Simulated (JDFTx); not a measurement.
# Band-structure run, with input and output: BiTeBr

The run: band-structure run of BiTeBr (P3m1, 3 atoms in the cell). Method and program: Kohn-Sham DFT of a periodic cell, LDA, PseudoDojo-SR-LDA-0.4.1-standard, no spin polarisation (JDFTx 1.7.0 (patched build)).

The structure derives from a Materials Project entry.

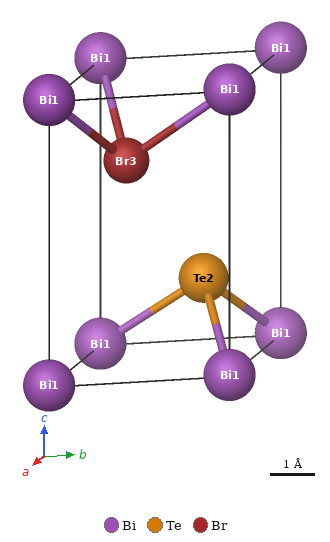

The structure (ball-and-stick view of the cell of the calculation, seen slightly off an axis; atoms are numbered from 1 in the order of the input). An atom can appear more than once, as a periodic image.

The input:
```
lattice Hexagonal 8.1440112344 12.8648269044
coords-type Lattice
ion Bi     0.0000000000     0.0000000000     0.0061479500 1
ion Te     0.3333333333     0.6666666667     0.2609319900 1
ion Br     0.6666666667     0.3333333333     0.7329200600 1

ion-species pseudo/Bi.upf
ion-species pseudo/Te.upf
ion-species pseudo/Br.upf
elec-cutoff 40 320
elec-ex-corr lda-PW
elec-smearing Fermi 0.0018374661
elec-n-bands 26
electronic-minimize nIterations 30 energyDiffThreshold 1e-06
davidson-band-ratio 1.3
forces-output-coords Cartesian
include path.kpoints
symmetries none
fix-electron-density run.$VAR

dump-name bands.$VAR
dump End Ecomponents EigStats BandEigs Kpoints Forces
```

File path.kpoints:
```
kpoint +0.0000000000 +0.0000000000 +0.0000000000 0.020000000000
kpoint +0.0833333333 +0.0000000000 +0.0000000000 0.020000000000
kpoint +0.1666666667 +0.0000000000 +0.0000000000 0.020000000000
kpoint +0.2500000000 +0.0000000000 +0.0000000000 0.020000000000
kpoint +0.3333333333 +0.0000000000 +0.0000000000 0.020000000000
kpoint +0.4166666667 +0.0000000000 +0.0000000000 0.020000000000
kpoint +0.5000000000 +0.0000000000 +0.0000000000 0.020000000000
kpoint +0.4444444444 +0.1111111111 +0.0000000000 0.020000000000
kpoint +0.3888888889 +0.2222222222 +0.0000000000 0.020000000000
kpoint +0.3333333333 +0.3333333333 +0.0000000000 0.020000000000
kpoint +0.2916666667 +0.2916666667 +0.0000000000 0.020000000000
kpoint +0.2500000000 +0.2500000000 +0.0000000000 0.020000000000
kpoint +0.2083333333 +0.2083333333 +0.0000000000 0.020000000000
kpoint +0.1666666667 +0.1666666667 +0.0000000000 0.020000000000
kpoint +0.1250000000 +0.1250000000 +0.0000000000 0.020000000000
kpoint +0.0833333333 +0.0833333333 +0.0000000000 0.020000000000
kpoint +0.0416666667 +0.0416666667 +0.0000000000 0.020000000000
kpoint +0.0000000000 +0.0000000000 +0.0000000000 0.020000000000
kpoint +0.0000000000 +0.0000000000 +0.1666666667 0.020000000000
kpoint +0.0000000000 +0.0000000000 +0.3333333333 0.020000000000
kpoint +0.0000000000 +0.0000000000 +0.5000000000 0.020000000000
kpoint +0.0714285714 +0.0000000000 +0.5000000000 0.020000000000
kpoint +0.1428571429 +0.0000000000 +0.5000000000 0.020000000000
kpoint +0.2142857143 +0.0000000000 +0.5000000000 0.020000000000
kpoint +0.2857142857 +0.0000000000 +0.5000000000 0.020000000000
kpoint +0.3571428571 +0.0000000000 +0.5000000000 0.020000000000
kpoint +0.4285714286 +0.0000000000 +0.5000000000 0.020000000000
kpoint +0.5000000000 +0.0000000000 +0.5000000000 0.020000000000
kpoint +0.4583333333 +0.0833333333 +0.5000000000 0.020000000000
kpoint +0.4166666667 +0.1666666667 +0.5000000000 0.020000000000
kpoint +0.3750000000 +0.2500000000 +0.5000000000 0.020000000000
kpoint +0.3333333333 +0.3333333333 +0.5000000000 0.020000000000
kpoint +0.2962962963 +0.2962962963 +0.5000000000 0.020000000000
kpoint +0.2592592593 +0.2592592593 +0.5000000000 0.020000000000
kpoint +0.2222222222 +0.2222222222 +0.5000000000 0.020000000000
kpoint +0.1851851852 +0.1851851852 +0.5000000000 0.020000000000
kpoint +0.1481481481 +0.1481481481 +0.5000000000 0.020000000000
kpoint +0.1111111111 +0.1111111111 +0.5000000000 0.020000000000
kpoint +0.0740740741 +0.0740740741 +0.5000000000 0.020000000000
kpoint +0.0370370370 +0.0370370370 +0.5000000000 0.020000000000
kpoint +0.0000000000 +0.0000000000 +0.5000000000 0.020000000000
kpoint +0.5000000000 +0.0000000000 +0.5000000000 0.020000000000
kpoint +0.5000000000 +0.0000000000 +0.3333333333 0.020000000000
kpoint +0.5000000000 +0.0000000000 +0.1666666667 0.020000000000
kpoint +0.5000000000 +0.0000000000 +0.0000000000 0.020000000000
kpoint +0.3333333333 +0.3333333333 +0.0000000000 0.020000000000
kpoint +0.3333333333 +0.3333333333 +0.1250000000 0.020000000000
kpoint +0.3333333333 +0.3333333333 +0.2500000000 0.020000000000
kpoint +0.3333333333 +0.3333333333 +0.3750000000 0.020000000000
kpoint +0.3333333333 +0.3333333333 +0.5000000000 0.020000000000
```

Machine: 1 thread of Arm Neoverse V1, 24 GiB of memory available, shared host.

Command:
```bash
jdftx -c 1 -i bands.in -o bands.out
```

Log:
```
*************** JDFTx 1.7.0 (patched build) ***************

Input parsed successfully to the following command list (including defaults):

basis kpoint-dependent
coords-type Lattice
core-overlap-check vector
coulomb-interaction Periodic
davidson-band-ratio 1.3
dump End Forces BandEigs EigStats Ecomponents Kpoints
dump-name bands.$VAR
elec-cutoff 40 320
elec-eigen-algo Davidson
elec-ex-corr lda-PW
elec-n-bands 26 1
elec-smearing Fermi 0.00183747
electronic-minimize  \
	dirUpdateScheme      FletcherReeves \
	linminMethod         DirUpdateRecommended \
	nIterations          30 \
	history              15 \
	knormThreshold       0 \
	maxThreshold         no \
	energyDiffThreshold  1e-06 \
	nEnergyDiff          2 \
	convergeAll          no \
	alphaTstart          1 \
	alphaTmin            1e-10 \
	updateTestStepSize   yes \
	alphaTreduceFactor   0.1 \
	alphaTincreaseFactor 3 \
	nAlphaAdjustMax      3 \
	wolfeEnergy          0.0001 \
	wolfeGradient        0.9 \
	abortOnFailedStep    no \
	fdTest               no
exchange-regularization WignerSeitzTruncated
fix-electron-density run.$VAR
fluid None
fluid-ex-corr lda-TF lda-PZ
fluid-gummel-loop 10 1.000000e-05
fluid-minimize  \
	dirUpdateScheme      PolakRibiere \
	linminMethod         DirUpdateRecommended \
	nIterations          100 \
	history              15 \
	knormThreshold       0 \
	maxThreshold         no \
	energyDiffThreshold  0 \
	nEnergyDiff          2 \
	convergeAll          no \
	alphaTstart          1 \
	alphaTmin            1e-10 \
	updateTestStepSize   yes \
	alphaTreduceFactor   0.1 \
	alphaTincreaseFactor 3 \
	nAlphaAdjustMax      3 \
	wolfeEnergy          0.0001 \
	wolfeGradient        0.9 \
	abortOnFailedStep    no \
	fdTest               no
fluid-solvent H2O 55.338 ScalarEOS \
	epsBulk 78.4 \
	pMol 0.92466 \
	epsInf 1.77 \
	Pvap 1.06736e-10 \
	sigmaBulk 4.62e-05 \
	Rvdw 2.61727 \
	Res 1.42 \
	tauNuc 343133 \
	poleEl 15 7 1
forces-output-coords Cartesian
ion Bi   0.000000000000000   0.000000000000000   0.006147950000000 1
ion Te   0.333333333300000   0.666666666700000   0.260931990000000 1
ion Br   0.666666666700000   0.333333333300000   0.732920060000000 1
ion-species pseudo/Bi.upf
ion-species pseudo/Te.upf
ion-species pseudo/Br.upf
ion-width 0
ionic-minimize  \
	dirUpdateScheme      L-BFGS \
	linminMethod         DirUpdateRecommended \
	nIterations          0 \
	history              15 \
	knormThreshold       0.0001 \
	maxThreshold         no \
	energyDiffThreshold  1e-06 \
	nEnergyDiff          2 \
	convergeAll          no \
	alphaTstart          1 \
	alphaTmin            1e-10 \
	updateTestStepSize   yes \
	alphaTreduceFactor   0.1 \
	alphaTincreaseFactor 3 \
	nAlphaAdjustMax      3 \
	wolfeEnergy          0.0001 \
	wolfeGradient        0.9 \
	abortOnFailedStep    no \
	fdTest               no
kpoint   0.000000000000   0.000000000000   0.000000000000  0.02000000000000
kpoint   0.083333333300   0.000000000000   0.000000000000  0.02000000000000
kpoint   0.166666666700   0.000000000000   0.000000000000  0.02000000000000
kpoint   0.250000000000   0.000000000000   0.000000000000  0.02000000000000
kpoint   0.333333333300   0.000000000000   0.000000000000  0.02000000000000
kpoint   0.416666666700   0.000000000000   0.000000000000  0.02000000000000
kpoint   0.500000000000   0.000000000000   0.000000000000  0.02000000000000
kpoint   0.444444444400   0.111111111100   0.000000000000  0.02000000000000
kpoint   0.388888888900   0.222222222200   0.000000000000  0.02000000000000
kpoint   0.333333333300   0.333333333300   0.000000000000  0.02000000000000
kpoint   0.291666666700   0.291666666700   0.000000000000  0.02000000000000
kpoint   0.250000000000   0.250000000000   0.000000000000  0.02000000000000
kpoint   0.208333333300   0.208333333300   0.000000000000  0.02000000000000
kpoint   0.166666666700   0.166666666700   0.000000000000  0.02000000000000
kpoint   0.125000000000   0.125000000000   0.000000000000  0.02000000000000
kpoint   0.083333333300   0.083333333300   0.000000000000  0.02000000000000
kpoint   0.041666666700   0.041666666700   0.000000000000  0.02000000000000
kpoint   0.000000000000   0.000000000000   0.000000000000  0.02000000000000
kpoint   0.000000000000   0.000000000000   0.166666666700  0.02000000000000
kpoint   0.000000000000   0.000000000000   0.333333333300  0.02000000000000
kpoint   0.000000000000   0.000000000000   0.500000000000  0.02000000000000
kpoint   0.071428571400   0.000000000000   0.500000000000  0.02000000000000
kpoint   0.142857142900   0.000000000000   0.500000000000  0.02000000000000
kpoint   0.214285714300   0.000000000000   0.500000000000  0.02000000000000
kpoint   0.285714285700   0.000000000000   0.500000000000  0.02000000000000
kpoint   0.357142857100   0.000000000000   0.500000000000  0.02000000000000
kpoint   0.428571428600   0.000000000000   0.500000000000  0.02000000000000
kpoint   0.500000000000   0.000000000000   0.500000000000  0.02000000000000
kpoint   0.458333333300   0.083333333300   0.500000000000  0.02000000000000
kpoint   0.416666666700   0.166666666700   0.500000000000  0.02000000000000
kpoint   0.375000000000   0.250000000000   0.500000000000  0.02000000000000
kpoint   0.333333333300   0.333333333300   0.500000000000  0.02000000000000
kpoint   0.296296296300   0.296296296300   0.500000000000  0.02000000000000
kpoint   0.259259259300   0.259259259300   0.500000000000  0.02000000000000
kpoint   0.222222222200   0.222222222200   0.500000000000  0.02000000000000
kpoint   0.185185185200   0.185185185200   0.500000000000  0.02000000000000
kpoint   0.148148148100   0.148148148100   0.500000000000  0.02000000000000
kpoint   0.111111111100   0.111111111100   0.500000000000  0.02000000000000
kpoint   0.074074074100   0.074074074100   0.500000000000  0.02000000000000
kpoint   0.037037037000   0.037037037000   0.500000000000  0.02000000000000
kpoint   0.000000000000   0.000000000000   0.500000000000  0.02000000000000
kpoint   0.500000000000   0.000000000000   0.500000000000  0.02000000000000
kpoint   0.500000000000   0.000000000000   0.333333333300  0.02000000000000
kpoint   0.500000000000   0.000000000000   0.166666666700  0.02000000000000
kpoint   0.500000000000   0.000000000000   0.000000000000  0.02000000000000
kpoint   0.333333333300   0.333333333300   0.000000000000  0.02000000000000
kpoint   0.333333333300   0.333333333300   0.125000000000  0.02000000000000
kpoint   0.333333333300   0.333333333300   0.250000000000  0.02000000000000
kpoint   0.333333333300   0.333333333300   0.375000000000  0.02000000000000
kpoint   0.333333333300   0.333333333300   0.500000000000  0.02000000000000
kpoint-folding 1 1 1
latt-move-scale 1 1 1
latt-scale 1 1 1
lattice Hexagonal 8.14401 12.8648
lattice-minimize  \
	dirUpdateScheme      L-BFGS \
	linminMethod         DirUpdateRecommended \
	nIterations          0 \
	history              15 \
	knormThreshold       0 \
	maxThreshold         no \
	energyDiffThreshold  1e-06 \
	nEnergyDiff          2 \
	convergeAll          no \
	alphaTstart          1 \
	alphaTmin            1e-10 \
	updateTestStepSize   yes \
	alphaTreduceFactor   0.1 \
	alphaTincreaseFactor 3 \
	nAlphaAdjustMax      3 \
	wolfeEnergy          0.0001 \
	wolfeGradient        0.9 \
	abortOnFailedStep    no \
	fdTest               no
lcao-params -1 1e-06 0.00183747
pcm-variant GLSSA13
perturb-minimize  \
	nIterations            0 \
	algorithm              MINRES \
	residualTol            0.0001 \
	residualDiffThreshold  0.0001 \
	CGBypass               no \
	recomputeResidual      no
spintype no-spin
subspace-rotation-factor 1 yes
symmetries none
symmetry-threshold 0.0001

Applied RMS atom displacement 0 bohrs to make symmetries exact.

---------- Initializing the Grid ----------
R =
[      8.14401     -4.07201            0  ]
[            0      7.05292            0  ]
[            0            0      12.8648  ]
unit cell volume = 738.944
G =
[    0.77151   0.445431         -0  ]
[          0   0.890863          0  ]
[          0         -0     0.4884  ]
Minimum fftbox size, Smin = [  68  68  104  ]
Chosen fftbox size, S = [  70  70  108  ]

---------- Initializing tighter grid for wavefunction operations ----------
R =
[      8.14401     -4.07201            0  ]
[            0      7.05292            0  ]
[            0            0      12.8648  ]
unit cell volume = 738.944
G =
[    0.77151   0.445431         -0  ]
[          0   0.890863          0  ]
[          0         -0     0.4884  ]
Minimum fftbox size, Smin = [  48  48  76  ]
Chosen fftbox size, S = [  48  48  80  ]

---------- Exchange Correlation functional ----------
Initalized Slater LDA exchange.
Initalized Perdew-Wang LDA correlation.

---------- Setting up pseudopotentials ----------
Width of ionic core gaussian charges (only for fluid interactions / plotting) set to 0

Reading pseudopotential file 'pseudo/Bi.upf':
  'Bi' pseudopotential, 'SLA  PW   NOGX NOGC' functional
  Generated using ONCVPSP code by D. R. Hamann
  15 valence electrons, 3 orbitals, 6 projectors, 1001 radial grid points, with lMax = 2
    5D    l: 2   occupation: 10.0   eigenvalue: -0.999159
    6S    l: 0   occupation:  2.0   eigenvalue: -0.542357
    6P    l: 1   occupation:  3.0   eigenvalue: -0.175243
  Core radius for overlap checks: 2.36 bohrs.

Reading pseudopotential file 'pseudo/Te.upf':
  'Te' pseudopotential, 'SLA  PW   NOGX NOGC' functional
  Generated using ONCVPSP code by D. R. Hamann
  16 valence electrons, 3 orbitals, 6 projectors, 1001 radial grid points, with lMax = 2
    4D    l: 2   occupation: 10.0   eigenvalue: -1.532468
    5S    l: 0   occupation:  2.0   eigenvalue: -0.564382
    5P    l: 1   occupation:  4.0   eigenvalue: -0.224579
  Core radius for overlap checks: 2.04 bohrs.

Reading pseudopotential file 'pseudo/Br.upf':
  'Br' pseudopotential, 'SLA  PW   NOGX NOGC' functional
  Generated using ONCVPSP code by D. R. Hamann
  7 valence electrons, 2 orbitals, 6 projectors, 1001 radial grid points, with lMax = 2
    4S    l: 0   occupation:  2.0   eigenvalue: -0.746748
    4P    l: 1   occupation:  5.0   eigenvalue: -0.294086
  Core radius for overlap checks: 1.88 bohrs.

Initialized 3 species with 3 total atoms.

Folded 50 k-points by 1x1x1 to 50 k-points.

---------- Setting up k-points, bands, fillings ----------
No reducable k-points.
Computing the number of bands and number of electrons
Calculating initial fillings.
nElectrons:  38.000000   nBands: 26   nStates: 50

----- Setting up reduced wavefunction bases (one per k-point) -----
average nbasis = 8929.280 , ideal nbasis = 8928.845

---------- Setting up ewald sum ----------
Optimum gaussian width for ewald sums = 3.003265 bohr.
Real space sum over 1521 unit cells with max indices [  6  6  4  ]
Reciprocal space sum over 2873 terms with max indices [  6  6  8  ]

---------- Allocating electronic variables ----------
Reading n from file 'run.n' ... done
Initializing wave functions:  linear combination of atomic orbitals
Note: number of bands (26) exceeds available atomic orbitals (22)

----------- Band structure minimization -------------
Minimization will be done independently for each quantum number.

---- Minimization of quantum number:     0  [ +0.0000000 +0.0000000 +0.0000000 ]  0.040000000 ----
BandDavidson: Iter:   0  Eband: -0.186118916415175
BandDavidson: Iter:   1  Eband: -0.221033286168344  dEband: -3.491437e-02
BandDavidson: Iter:   2  Eband: -0.227542489293931  dEband: -6.509203e-03
BandDavidson: Iter:   3  Eband: -0.228877056529107  dEband: -1.334567e-03
[... 732 lines of inner loops ...]
BandDavidson: Iter:   9  Eband: -0.231966492479369  dEband: -2.392666e-06
BandDavidson: Iter:  10  Eband: -0.231967473198133  dEband: -9.807188e-07
BandDavidson: Converged (dEband<1.000000e-06)
	FillingsUpdate:  mu: +0.221257314  nElectrons: 38.000000

Dumping 'bands.eigStats' ...
	eMin: -1.116173 at state 40 ( [ +0.000000 +0.000000 +0.500000 ] spin 0 )
	HOMO: +0.200802 at state 39 ( [ +0.037037 +0.037037 +0.500000 ] spin 0 )
	mu  : +0.221257
	LUMO: +0.241087 at state 20 ( [ +0.000000 +0.000000 +0.500000 ] spin 0 )
	eMax: +0.559281 at state 6 ( [ +0.500000 +0.000000 +0.000000 ] spin 0 )
	HOMO-LUMO gap: +0.040284
	Optical gap  : +0.042284 at state 20 ( [ +0.000000 +0.000000 +0.500000 ] spin 0 )
Done!
```

Results in brief:

| quantity | value |
| --- | --- |
| outcome | converged |
| space group (tolerance 0.01 Å) | P3m1 (156) |
| electrons treated | 38 |
| gap on the band path | 1.10 eV |
| wall time | 2.6 min |
| peak memory | 0.28 GiB |

Points of doubt noted for this run: coarse mesh. Spin–orbit coupling is left out, which matters for Bi.
